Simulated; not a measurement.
# Single-point calculation of Yb3GdNi16Au4 (part 1 of 3)

Yb3GdNi16Au4 (24 atoms in the cell), computed with DFT PBE, scalar-relativistic, plane waves, PAW, spin-polarised.

The structure derives from a Materials Project entry. It belongs to a series of runs on one base structure; here: search for the state of the open shells. Figures and captions count atoms from 1; the log counts them from 0 in places.

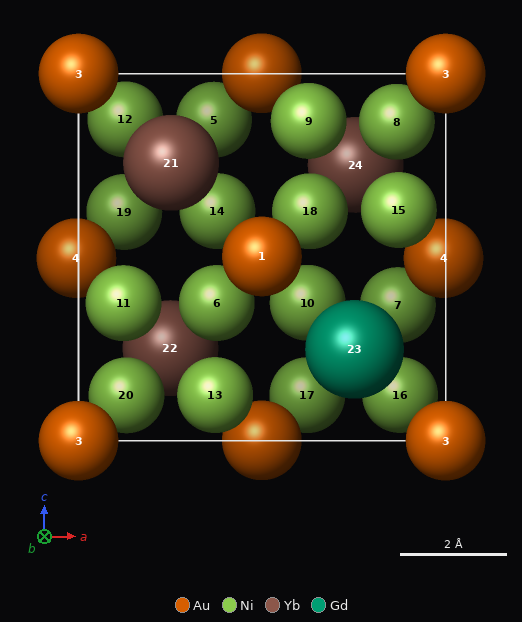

The input geometry (spheres-only view of the cell of the calculation, along the b axis; atoms are numbered from 1 in the order of the input). An atom can appear more than once, as a periodic image.

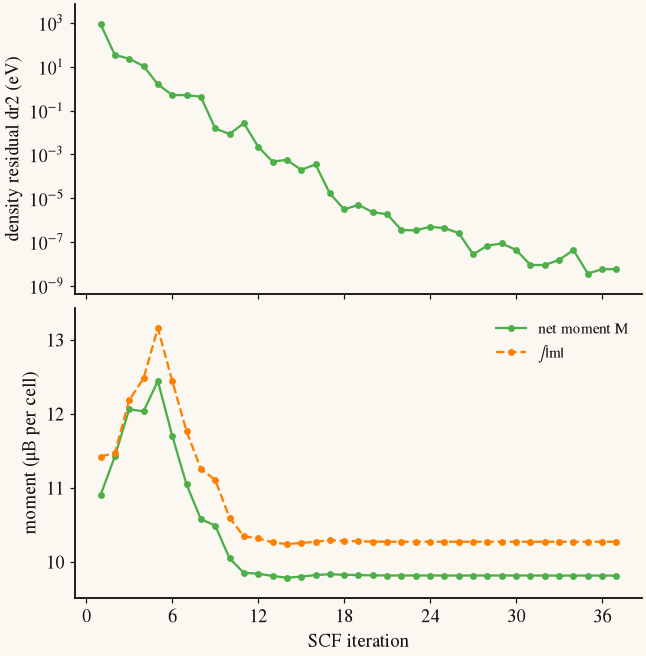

Convergence of the self-consistent field: density residual dr2 and magnetic moment against the SCF iteration. The residual falls unevenly and jumps up by a factor of two or more 3 times on the way down. The net moment goes from 10.9 to 9.8 μB per cell.

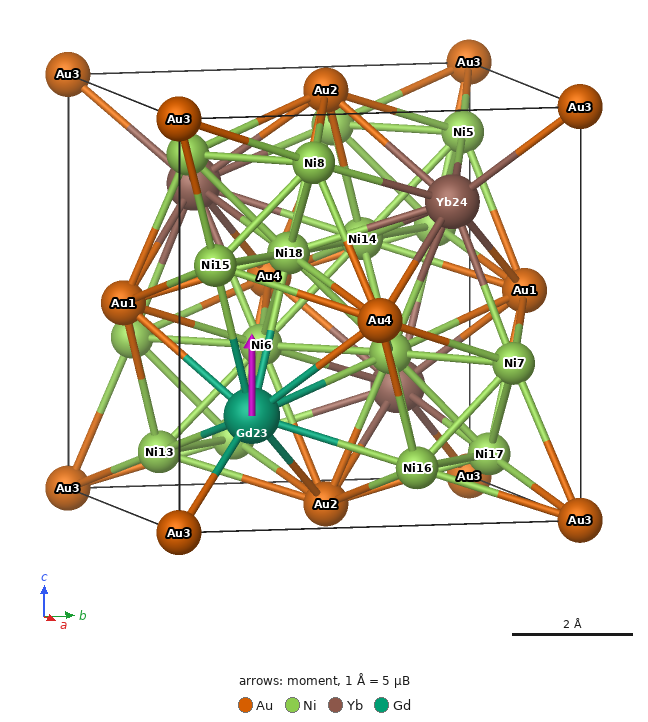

Magnetic moments of the sites as pink arrows (ball-and-stick view of the cell of the calculation, seen slightly off an axis; atoms are numbered from 1 in the order of the input); small moments hardly show. The run is collinear, so the axis drawn is arbitrary. Site moments: Gd23 (6.94 μB); all 3 Yb atoms (0.36 μB); Ni12, Ni14 (0.13 μB); Ni5, Ni19 (0.12 μB); Ni10, Ni15, Ni17, Ni18 (0.11 μB); Ni6, Ni7, Ni8, Ni9, Ni11, Ni13 and 2 more (0.10 μB). They are counted near the atoms and needn't add up to the moment of the cell.

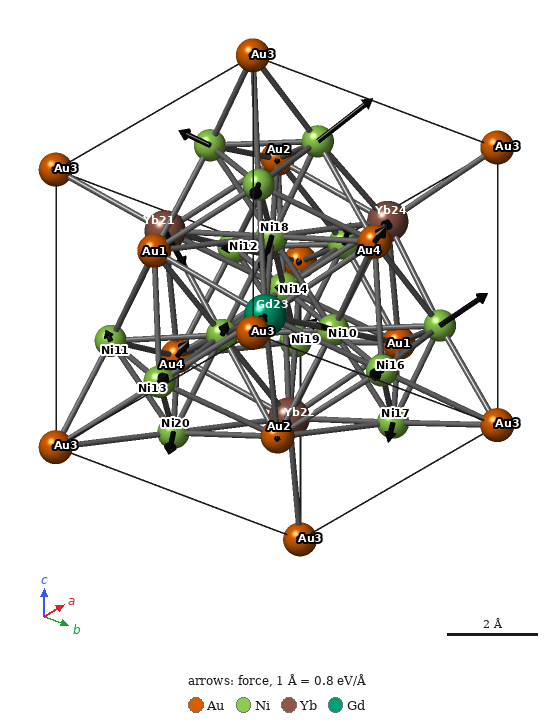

Forces on the atoms as black arrows (ball-and-stick view of the cell of the calculation, seen at an oblique angle; atoms are numbered from 1 in the order of the input); the smallest are left out. The largest act on Ni8 (1.25 eV/Å); Ni7 (1.07 eV/Å); Ni18 (0.85 eV/Å); Yb21 (0.78 eV/Å), among others. 

The input and output of the run follow.

Input
```yaml
crystal:
  lattice:
    - [0.0, 0.0, 6.9802566987]
    - [0.0, -6.9802566987, 0.0]
    - [6.9802566987, 0.0, 0.0]
  atoms:
    - { symbol: Au, position: [0.4997576449, 0.9985955848, 0.502202398] }
    - { symbol: Au, position: [0.4993736009, 0.5033242398, 0.0011659768] }
    - { symbol: Au, position: [4.77307e-05, -0.0014934694, 0.0004859983] }
    - { symbol: Au, position: [-0.0056710356, 0.5012484833, 0.497656795] }
    - { symbol: Ni, position: [0.3690712638, 0.8806202281, 0.8747273146], spin: 0.46 }
    - { symbol: Ni, position: [0.3766810266, 0.3759204619, 0.3753854076], spin: 0.46 }
    - { symbol: Ni, position: [0.8700147173, 0.8688611785, 0.3695944939], spin: 0.46 }
    - { symbol: Ni, position: [0.8672792285, 0.3714659304, 0.8690684774], spin: 0.46 }
    - { symbol: Ni, position: [0.6270222368, 0.123913763, 0.8715478531], spin: 0.46 }
    - { symbol: Ni, position: [0.6242715164, 0.630125001, 0.3761124787], spin: 0.46 }
    - { symbol: Ni, position: [0.1226639018, 0.1249274307, 0.3749848714], spin: 0.46 }
    - { symbol: Ni, position: [0.1276787213, 0.6237123716, 0.8755752833], spin: 0.46 }
    - { symbol: Ni, position: [0.3721909925, 0.1230080623, 0.1246013546], spin: 0.46 }
    - { symbol: Ni, position: [0.3785501014, 0.6266442782, 0.6256940383], spin: 0.46 }
    - { symbol: Ni, position: [0.8726235548, 0.1246437407, 0.6286733548], spin: 0.46 }
    - { symbol: Ni, position: [0.8759708592, 0.6265203679, 0.1249072846], spin: 0.46 }
    - { symbol: Ni, position: [0.6232669549, 0.8758923891, 0.1243289099], spin: 0.46 }
    - { symbol: Ni, position: [0.6305949228, 0.3740143765, 0.6253046405], spin: 0.46 }
    - { symbol: Ni, position: [0.1247670445, 0.8797426097, 0.623450579], spin: 0.46 }
    - { symbol: Ni, position: [0.1307514286, 0.3746202547, 0.1239064378], spin: 0.46 }
    - { symbol: Yb, position: [0.252160308, 0.2430688701, 0.7572620635], spin: 1.0 }
    - { symbol: Yb, position: [0.2505260679, 0.7515317629, 0.2524217393], spin: 1.0 }
    - { symbol: Gd, position: [0.7520509171, 0.2489395808, 0.2491094088], spin: 7.0 }
    - { symbol: Yb, position: [0.7549296202, 0.7480437023, 0.751718544], spin: 1.0 }
basis:
  ecutwfc: 420
kpoints:
  mp_grid: { grid: [1, 1, 1], shift: [0.0, 0.0, 0.0] }
hamiltonian:
  xc: pbe
scf:
  occupations: { method: gaussian, width: 0.05 }
output:
  forces: true
  stress: true
  eigenvalues: true
  populations: true
  hubbard: { sites: [{ species: Gd, l: f }, { species: Yb, l: f }] }
magnetization:
  spin_polarized: true
```

Launch command:
```bash
dft run input.yaml --threads 8 --pin off --max-ram 14336MiB --backend cpu --events-out ev --progress --plain --runs-dir out
```

The program's output
```
Warning: where an SCF of this run starts from atoms to list the orders of its open shells, Yb (sites 20, 21, 23, from 0) starts with 0.44 μB on its 4f shell and 0.44 μB on its 5d shell, in the place of the 1.00 μB that the deck gives it: its open shells can hold no more by Hund's first rule. To start from spheres of the given moment, type scf.initial_density.shell_occupations: []
Yb: projections on atomic orbitals take those of the free atom [Kr 4d10] 4f14 5s2 5p6 5d0 6s2, of charge +0.00 (hamiltonian.pseudopotentials.projection_atoms); the dataset's partial waves leave at most 1.5e-4 of an orbital's norm unspanned inside its sphere
Gd: projections on atomic orbitals take those of the free atom [Kr 4d10] 4f7 5s2 5p6 5d1 6s2, of charge +0.00 (hamiltonian.pseudopotentials.projection_atoms); the dataset's partial waves leave at most 2.5e-4 of an orbital's norm unspanned inside its sphere
Engine: dft, aarch64-unknown-linux-gnu
Pseudopotentials: kind: paw
Pseudopotential: Au, paw, valence charge 19, recommended cutoff 420 eV (normal), Au.paw
Pseudopotential: Ni, paw, valence charge 18, recommended cutoff 420 eV (normal), Ni.paw
Pseudopotential: Yb, paw, valence charge 24, recommended cutoff 420 eV (normal), Yb.paw
Pseudopotential: Gd, paw, valence charge 18, recommended cutoff 420 eV (normal), Gd.paw
Functional definition: PBE
  parameter kappa = 0.804
  parameter beta = 0.06672455060314922
  exchange = pbe_x(kappa = kappa, mu = beta*pi^2/3)
  correlation = pbe_c(beta = beta)
Crystal: 24 atoms, lattice volume = 340.106 Å³
Basis set: ecut = 420 eV, 6667 PW (Γ), exchange–correlation on 96×96×96 points (8 copies of the dense FFT grid, shifted against one another)
Bands: 283, of which v1, the nominal top of the filled ones, is band 227 counted from 1 (226 counted from 0)
Symmetry: 1 space group operations
Space group: P1 (ITA 1), of the structure as read, at distance tolerance 7.0e-5 Å
Magnetic group: BNS 1.1 (UNI 1), of the structure as read, at distance tolerance 7.0e-5 Å
k-points: 1
Non-local potential: Au, projectors of the file, l = 0: 3, l = 1: 2, l = 2: 2, l = 3: 1
Non-local potential: Ni, projectors of the file, l = 0: 3, l = 1: 2, l = 2: 3, l = 3: 1
Non-local potential: Yb, projectors of the file, l = 0: 3, l = 1: 2, l = 2: 2, l = 3: 3
Non-local potential: Gd, projectors of the file, l = 0: 3, l = 1: 2, l = 2: 2, l = 3: 3
PAW form: soft (Blöchl's): semilocal exchange-correlation on the pseudo side does not see the compensation charge
PAW one-centre angular grid: Au, 590 points (default); XC on 64 Gauss nodes
PAW one-centre angular grid: Ni, 590 points (default); XC on 64 Gauss nodes
PAW one-centre angular grid: Yb, 590 points (default); XC on 64 Gauss nodes
PAW one-centre angular grid: Gd, 590 points (default); XC on 64 Gauss nodes
Initial density: superposition of atomic densities (chi_scale 0.1, normalization cell, long waves kept (reshape's long-wave potential 0.04 eV rms))
Starting moments: Σ|m| = 17.36 μB on 20 of 24 sites
Initial wavefunctions: pseudopotential atomic-orbital guess
Functional: x = pbe(κ = 0.804, μ = 0.2195149727645171), c = pbe(β = 0.06672455060314922)
```

Time and hardware: the PBE single point behind this (24 atoms in its input) took 47 s of wall time on 8 threads of Arm Neoverse V1, with a peak memory of 1.1 GiB. The host was shared with other jobs. The program was a development build.
